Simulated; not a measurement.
# GaP− (quartet): SPW92, PBE, r2SCAN, PBE0, B3LYP, wB97M-V over vertical spin and charge gaps, aug-cc-pVDZ, part 2 of 3

Gaussian basis; aug-cc-pVDZ, all electrons in the functionals.

## 14. PBE0, charge -1, quartet

Contents of in.yaml:

```yaml
crystal:
  periodic: [false, false, false]
  atoms:
    - {symbol: P, position_ang: [0.000000, 0.000000, 0.000000]}
    - {symbol: Ga, position_ang: [0.000000, 0.000000, 2.354100]}
basis:
  gaussian: {orbitals: aug-cc-pVDZ}
total_charge: -1
magnetization: {spin_polarized: true, initial_magnetization: 3}
hamiltonian: {xc: {name: PBE0}}
output: {orbitals: {seedname: orbitals}}
```

Run with:

```sh
dft run in.yaml --threads 1 --pin off --events-out ev --progress --plain --max-ram 2393MiB
```

The log of the run (excerpt; [...] marks lines left out):

```text
Functional definition: PBE0
  name "PBE0"
  cite "Adamo & Barone, J. Chem. Phys. 110, 6158 (1999) doi:10.1063/1.478522"
  cite "Perdew, Burke & Ernzerhof, Phys. Rev. Lett. 77, 3865 (1996) doi:10.1103/PhysRevLett.77.3865"
  parent pbe
[...]
690 factors; integrals over basis functions are off by at most 6.2e-4 eV
[...]
mean field -61654.00165956 eV, -2265.7427704055 hartree, gradient 7.7e-6 eV, S^2 3.760389; 13 other end points of the search recorded, 0 dependent functions left out
reference -61654.00169219 eV, -2265.7427716048 hartree; 25, 22 occupied and 38, 41 virtual orbitals, 690 factors
Total energy: -61654.00169219 eV, -2265.7427716048 hartree
```

Run time: 18 s. Hardware: 1 thread of Arm Neoverse V2, shared host.

From the report: ⟨S²⟩ of the determinant 3.760 (pure quartet: 3.75).

The fields below are evaluated on a grid from the run's orbitals.

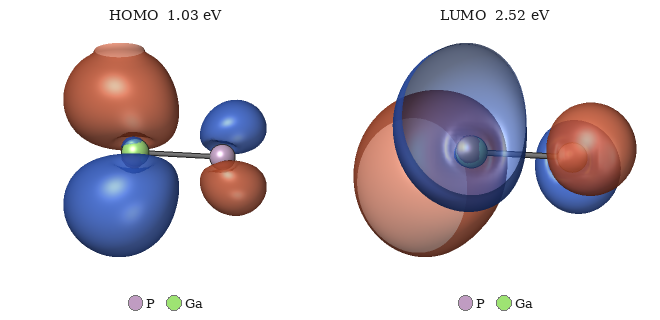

Frontier orbitals at PBE0/aug-cc-pVDZ (alpha spin); each surface holds 70 % of the orbital's density, blue and red mark the sign. The HOMO is diffuse and is cut off by the edge of the grid. The LUMO is diffuse and is cut off by the edge of the grid.

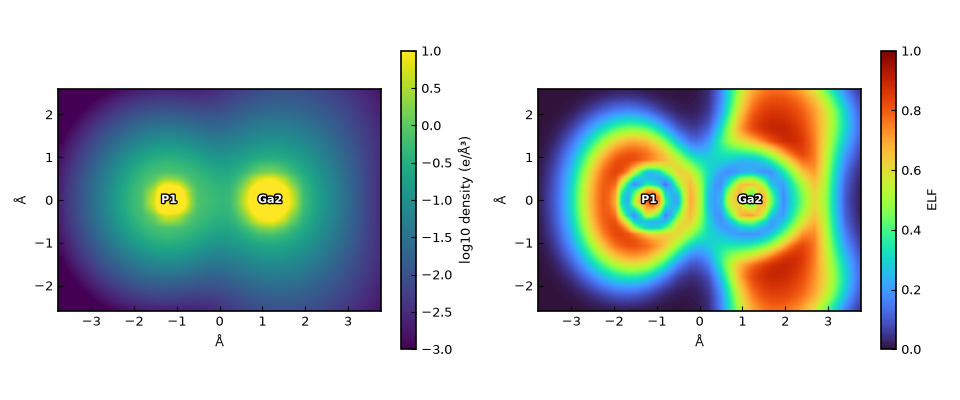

Density (left) and ELF (right) in a plane through or near 2 of the atoms.

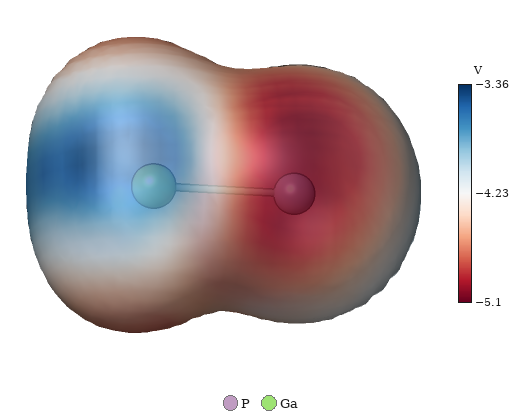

The potential that a unit positive charge feels on the 0.002 e/bohr³ surface, from -5.10 V near P1 to -3.36 V near Ga2.

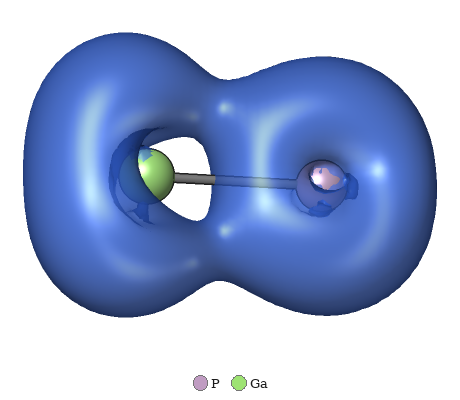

Spin density at ±0.03 e/Å³ (alpha excess blue, beta excess red).

## 15. PBE0, charge -1, doublet

in.yaml: that of step 14 with these lines changed.

```diff
@@ -8,3 +8,3 @@
 total_charge: -1
-magnetization: {spin_polarized: true, initial_magnetization: 3}
+magnetization: {spin_polarized: true, initial_magnetization: 1}
 hamiltonian: {xc: {name: PBE0}}
```

Launched as before.

The log of the run (excerpt; [...] marks lines left out):

```text
Functional definition: PBE0
  name "PBE0"
  cite "Adamo & Barone, J. Chem. Phys. 110, 6158 (1999) doi:10.1063/1.478522"
  cite "Perdew, Burke & Ernzerhof, Phys. Rev. Lett. 77, 3865 (1996) doi:10.1103/PhysRevLett.77.3865"
  parent pbe
[...]
690 factors; integrals over basis functions are off by at most 6.2e-4 eV
[...]
mean field -61655.58945272 eV, -2265.8011207278 hartree, gradient 6.5e-6 eV, S^2 0.759389; 9 other end points of the search recorded, 0 dependent functions left out
reference -61655.58948089 eV, -2265.8011217631 hartree; 24, 23 occupied and 39, 40 virtual orbitals, 690 factors
Total energy: -61655.58948089 eV, -2265.8011217631 hartree
```

Run time: 11 s. Hardware: 1 thread of Arm Neoverse V2, shared host.

From the report: ⟨S²⟩ of the determinant 0.759 (pure doublet: 0.75).

From charge -1, quartet: -36.6 kcal/mol.

## 16. PBE0, charge -1, sextet

in.yaml: that of step 15 with these lines changed.

```diff
@@ -8,4 +8,4 @@
 total_charge: -1
-magnetization: {spin_polarized: true, initial_magnetization: 1}
+magnetization: {spin_polarized: true, initial_magnetization: 5}
 hamiltonian: {xc: {name: PBE0}}
-output: {orbitals: {seedname: orbitals}}
+output: {forces: true, orbitals: {seedname: orbitals}}
```

Same command.

The log of the run (excerpt; [...] marks lines left out):

```text
Functional definition: PBE0
  name "PBE0"
  cite "Adamo & Barone, J. Chem. Phys. 110, 6158 (1999) doi:10.1063/1.478522"
  cite "Perdew, Burke & Ernzerhof, Phys. Rev. Lett. 77, 3865 (1996) doi:10.1103/PhysRevLett.77.3865"
  parent pbe
[...]
690 factors; integrals over basis functions are off by at most 6.2e-4 eV
[...]
mean field -61652.11868569 eV, -2265.6735723922 hartree, gradient 4.8e-5 eV, S^2 8.755615; 8 other end points of the search recorded, 0 dependent functions left out
[...]
reference -61652.11871815 eV, -2265.6735735850 hartree; 26, 21 occupied and 37, 42 virtual orbitals, 690 factors
Total energy: -61652.11871815 eV, -2265.6735735850 hartree
Atom 0 at     0.000000     0.000000     0.000000 Å, force    -0.000000     0.000000    -1.593922 eV/Å
Atom 1 at     0.000000     0.000000     2.354100 Å, force     0.000000    -0.000000     1.593922 eV/Å
Dipole moment:     0.000000    -0.000000    -0.740828 e Å
```

Run time: 8.5 s. Hardware: 1 thread of Arm Neoverse V2, shared host.

From the report: ⟨S²⟩ of the determinant 8.756 (pure sextet: 8.75).

From charge -1, quartet: +43.4 kcal/mol.

Orbitals, density, ELF and potential are computed afterwards from the orbital file.

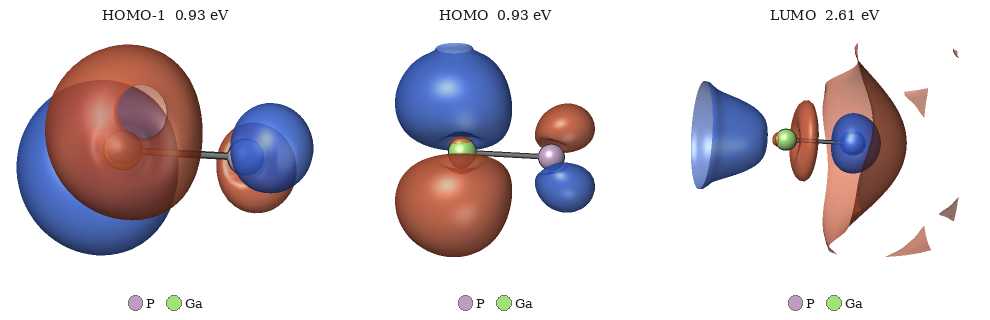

Frontier orbitals at PBE0/aug-cc-pVDZ (alpha spin); each surface holds 70 % of the orbital's density, blue and red mark the sign. The HOMO-1 is diffuse and is cut off by the edge of the grid. The HOMO is diffuse and is cut off by the edge of the grid. The LUMO is diffuse and is cut off by the edge of the grid.

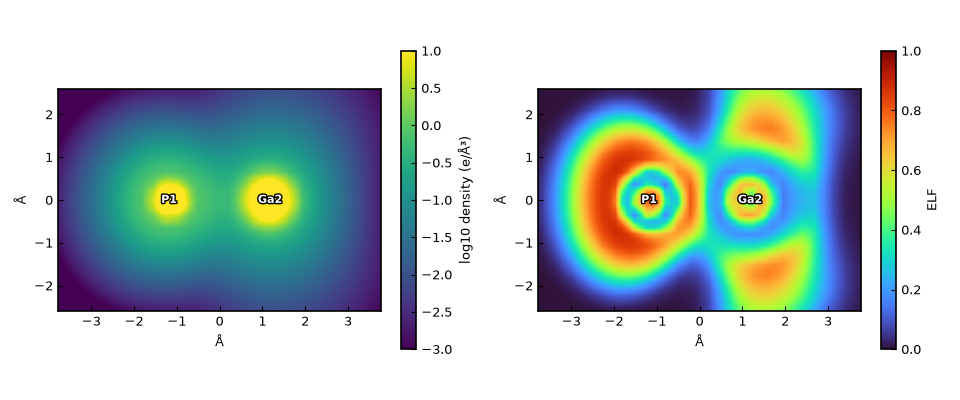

Density (left) and ELF (right) in a plane through or near 2 of the atoms.

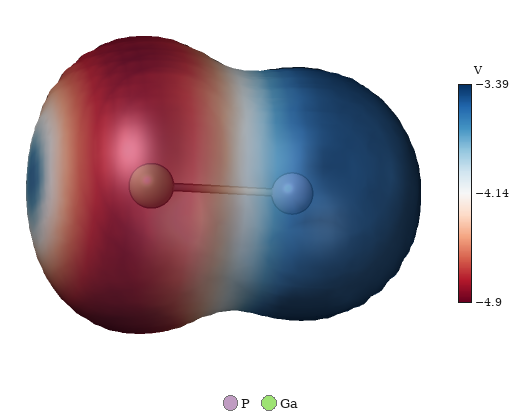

Electrostatic potential on the surface of density 0.002 e/bohr³; red is low, blue high. It runs from -4.90 V near Ga2 to -3.39 V near P1.

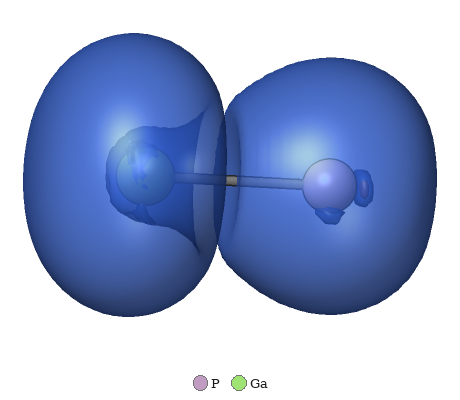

Spin density at ±0.04 e/Å³ (alpha excess blue, beta excess red).

## 17. PBE0, charge 0, triplet

Contents of in.yaml:

```yaml
crystal:
  periodic: [false, false, false]
  atoms:
    - {symbol: P, position_ang: [0.000000, 0.000000, 0.000000]}
    - {symbol: Ga, position_ang: [0.000000, 0.000000, 2.354100]}
basis:
  gaussian: {orbitals: aug-cc-pVDZ}
magnetization: {spin_polarized: true, initial_magnetization: 2}
hamiltonian: {xc: {name: PBE0}}
output: {orbitals: {seedname: orbitals}}
```

Same command.

The log of the run (excerpt; [...] marks lines left out):

```text
Functional definition: PBE0
  name "PBE0"
  cite "Adamo & Barone, J. Chem. Phys. 110, 6158 (1999) doi:10.1063/1.478522"
  cite "Perdew, Burke & Ernzerhof, Phys. Rev. Lett. 77, 3865 (1996) doi:10.1103/PhysRevLett.77.3865"
  parent pbe
[...]
690 factors; integrals over basis functions are off by at most 6.2e-4 eV
[...]
mean field -61653.71786058 eV, -2265.7323409854 hartree, gradient 7.6e-6 eV, S^2 2.007000; 2 other end points of the search recorded, 0 dependent functions left out
reference -61653.71789268 eV, -2265.7323421651 hartree; 24, 22 occupied and 39, 41 virtual orbitals, 690 factors
Total energy: -61653.71789268 eV, -2265.7323421651 hartree
```

Wall time 8.5 s (1 thread of Arm Neoverse V2, shared host).

From the report: ⟨S²⟩ of the determinant 2.007 (pure triplet: 2.00).

From charge -1, quartet: +6.5 kcal/mol.

## 18. PBE0, charge 0, quintet

in.yaml: that of step 17 with these lines changed.

```diff
@@ -7,3 +7,3 @@
   gaussian: {orbitals: aug-cc-pVDZ}
-magnetization: {spin_polarized: true, initial_magnetization: 2}
+magnetization: {spin_polarized: true, initial_magnetization: 4}
 hamiltonian: {xc: {name: PBE0}}
```

Launched as before.

The log of the run (excerpt; [...] marks lines left out):

```text
Functional definition: PBE0
  name "PBE0"
  cite "Adamo & Barone, J. Chem. Phys. 110, 6158 (1999) doi:10.1063/1.478522"
  cite "Perdew, Burke & Ernzerhof, Phys. Rev. Lett. 77, 3865 (1996) doi:10.1103/PhysRevLett.77.3865"
  parent pbe
[...]
690 factors; integrals over basis functions are off by at most 6.2e-4 eV
[...]
mean field -61651.69440967 eV, -2265.6579805359 hartree, gradient 3.8e-5 eV, S^2 6.007168; 1 other end points of the search recorded, 0 dependent functions left out
reference -61651.69446545 eV, -2265.6579825859 hartree; 25, 21 occupied and 38, 42 virtual orbitals, 690 factors
Total energy: -61651.69446545 eV, -2265.6579825859 hartree
```

Run time: 3.3 s. Hardware: 1 thread of Arm Neoverse V2, shared host.

From the report: ⟨S²⟩ of the determinant 6.007 (pure quintet: 6.00).

From charge -1, quartet: +53.2 kcal/mol.

## 19. B3LYP, charge -1, quartet

Contents of in.yaml:

```yaml
crystal:
  periodic: [false, false, false]
  atoms:
    - {symbol: P, position_ang: [0.000000, 0.000000, 0.000000]}
    - {symbol: Ga, position_ang: [0.000000, 0.000000, 2.354100]}
basis:
  gaussian: {orbitals: aug-cc-pVDZ}
total_charge: -1
magnetization: {spin_polarized: true, initial_magnetization: 3}
hamiltonian: {xc: {name: B3LYP}}
```

Launched as before.

The log of the run (excerpt; [...] marks lines left out):

```text
Functional definition: B3LYP
  name "B3LYP"
  cite "Stephens, Devlin, Chabalowski & Frisch, J. Phys. Chem. 98, 11623 (1994) doi:10.1021/j100096a001"
  cite "Becke, Phys. Rev. A 38, 3098 (1988) doi:10.1103/PhysRevA.38.3098"
  cite "Lee, Yang & Parr, Phys. Rev. B 37, 785 (1988) doi:10.1103/PhysRevB.37.785"
  cite "Vosko, Wilk & Nusair, Can. J. Phys. 58, 1200 (1980) doi:10.1139/p80-159"
[...]
690 factors; integrals over basis functions are off by at most 6.2e-4 eV
[...]
mean field -61666.26891281 eV, -2266.1935836475 hartree, gradient 5.3e-6 eV, S^2 3.758886; 18 other end points of the search recorded, 0 dependent functions left out
reference -61666.26908688 eV, -2266.1935900445 hartree; 25, 22 occupied and 38, 41 virtual orbitals, 690 factors
Total energy: -61666.26908688 eV, -2266.1935900445 hartree
```

Wall time 29 s (1 thread of Arm Neoverse V2, shared host).

From the report: ⟨S²⟩ of the determinant 3.759 (pure quartet: 3.75).

## 20. B3LYP, charge -1, doublet

in.yaml: that of step 19 with these lines changed.

```diff
@@ -8,3 +8,3 @@
 total_charge: -1
-magnetization: {spin_polarized: true, initial_magnetization: 3}
+magnetization: {spin_polarized: true, initial_magnetization: 1}
 hamiltonian: {xc: {name: B3LYP}}
```

Launched as before.

The log of the run (excerpt; [...] marks lines left out):

```text
Functional definition: B3LYP
  name "B3LYP"
  cite "Stephens, Devlin, Chabalowski & Frisch, J. Phys. Chem. 98, 11623 (1994) doi:10.1021/j100096a001"
  cite "Becke, Phys. Rev. A 38, 3098 (1988) doi:10.1103/PhysRevA.38.3098"
  cite "Lee, Yang & Parr, Phys. Rev. B 37, 785 (1988) doi:10.1103/PhysRevB.37.785"
  cite "Vosko, Wilk & Nusair, Can. J. Phys. 58, 1200 (1980) doi:10.1139/p80-159"
[...]
690 factors; integrals over basis functions are off by at most 6.2e-4 eV
[...]
mean field -61667.97119869 eV, -2266.2561414998 hartree, gradient 3.0e-6 eV, S^2 0.757054; 8 other end points of the search recorded, 0 dependent functions left out
reference -61667.97137296 eV, -2266.2561479039 hartree; 24, 23 occupied and 39, 40 virtual orbitals, 690 factors
Total energy: -61667.97137296 eV, -2266.2561479039 hartree
```

It took 9.5 s on 1 thread of Arm Neoverse V2, shared host.

From the report: ⟨S²⟩ of the determinant 0.757 (pure doublet: 0.75).

From charge -1, quartet: -39.3 kcal/mol.

## 21. B3LYP, charge -1, sextet

in.yaml: that of step 20 with these lines changed.

```diff
@@ -8,3 +8,3 @@
 total_charge: -1
-magnetization: {spin_polarized: true, initial_magnetization: 1}
+magnetization: {spin_polarized: true, initial_magnetization: 5}
 hamiltonian: {xc: {name: B3LYP}}
```

Same command.

The log of the run (excerpt; [...] marks lines left out):

```text
Functional definition: B3LYP
  name "B3LYP"
  cite "Stephens, Devlin, Chabalowski & Frisch, J. Phys. Chem. 98, 11623 (1994) doi:10.1021/j100096a001"
  cite "Becke, Phys. Rev. A 38, 3098 (1988) doi:10.1103/PhysRevA.38.3098"
  cite "Lee, Yang & Parr, Phys. Rev. B 37, 785 (1988) doi:10.1103/PhysRevB.37.785"
  cite "Vosko, Wilk & Nusair, Can. J. Phys. 58, 1200 (1980) doi:10.1139/p80-159"
[...]
690 factors; integrals over basis functions are off by at most 6.2e-4 eV
[...]
mean field -61664.13117856 eV, -2266.1150233626 hartree, gradient 3.1e-5 eV, S^2 8.754119; 7 other end points of the search recorded, 0 dependent functions left out
reference -61664.13134227 eV, -2266.1150293788 hartree; 26, 21 occupied and 37, 42 virtual orbitals, 690 factors
Total energy: -61664.13134227 eV, -2266.1150293788 hartree
```

Run time: 9.5 s. Hardware: 1 thread of Arm Neoverse V2, shared host.

From the report: ⟨S²⟩ of the determinant 8.754 (pure sextet: 8.75).

From charge -1, quartet: +49.3 kcal/mol.

## 22. B3LYP, charge 0, triplet

in.yaml: that of step 21 with these lines changed.

```diff
@@ -7,4 +7,3 @@
   gaussian: {orbitals: aug-cc-pVDZ}
-total_charge: -1
-magnetization: {spin_polarized: true, initial_magnetization: 5}
+magnetization: {spin_polarized: true, initial_magnetization: 2}
 hamiltonian: {xc: {name: B3LYP}}
```

Launched as before.

The log of the run (excerpt; [...] marks lines left out):

```text
Functional definition: B3LYP
  name "B3LYP"
  cite "Stephens, Devlin, Chabalowski & Frisch, J. Phys. Chem. 98, 11623 (1994) doi:10.1021/j100096a001"
  cite "Becke, Phys. Rev. A 38, 3098 (1988) doi:10.1103/PhysRevA.38.3098"
  cite "Lee, Yang & Parr, Phys. Rev. B 37, 785 (1988) doi:10.1103/PhysRevB.37.785"
  cite "Vosko, Wilk & Nusair, Can. J. Phys. 58, 1200 (1980) doi:10.1139/p80-159"
[...]
690 factors; integrals over basis functions are off by at most 6.2e-4 eV
[...]
mean field -61666.01257064 eV, -2266.1841632463 hartree, gradient 7.2e-7 eV, S^2 2.004914; 5 other end points of the search recorded, 0 dependent functions left out
reference -61666.01276733 eV, -2266.1841704746 hartree; 24, 22 occupied and 39, 41 virtual orbitals, 690 factors
Total energy: -61666.01276733 eV, -2266.1841704746 hartree
```

It took 15 s on 1 thread of Arm Neoverse V2, shared host.

From the report: ⟨S²⟩ of the determinant 2.005 (pure triplet: 2.00).

From charge -1, quartet: +5.9 kcal/mol.

## 23. B3LYP, charge 0, quintet

in.yaml: that of step 22 with these lines changed.

```diff
@@ -7,3 +7,3 @@
   gaussian: {orbitals: aug-cc-pVDZ}
-magnetization: {spin_polarized: true, initial_magnetization: 2}
+magnetization: {spin_polarized: true, initial_magnetization: 4}
 hamiltonian: {xc: {name: B3LYP}}
```

Same command.

The log of the run (excerpt; [...] marks lines left out):

```text
Functional definition: B3LYP
  name "B3LYP"
  cite "Stephens, Devlin, Chabalowski & Frisch, J. Phys. Chem. 98, 11623 (1994) doi:10.1021/j100096a001"
  cite "Becke, Phys. Rev. A 38, 3098 (1988) doi:10.1103/PhysRevA.38.3098"
  cite "Lee, Yang & Parr, Phys. Rev. B 37, 785 (1988) doi:10.1103/PhysRevB.37.785"
  cite "Vosko, Wilk & Nusair, Can. J. Phys. 58, 1200 (1980) doi:10.1139/p80-159"
[...]
690 factors; integrals over basis functions are off by at most 6.2e-4 eV
[...]
mean field -61663.80194838 eV, -2266.1029243770 hartree, gradient 2.3e-5 eV, S^2 6.005090; 1 other end points of the search recorded, 0 dependent functions left out
reference -61663.80218600 eV, -2266.1029331093 hartree; 25, 21 occupied and 38, 42 virtual orbitals, 690 factors
Total energy: -61663.80218600 eV, -2266.1029331093 hartree
```

Wall time 3.5 s (1 thread of Arm Neoverse V2, shared host).

From the report: ⟨S²⟩ of the determinant 6.005 (pure quintet: 6.00).

From charge -1, quartet: +56.9 kcal/mol.

[end of part 2 of 3]
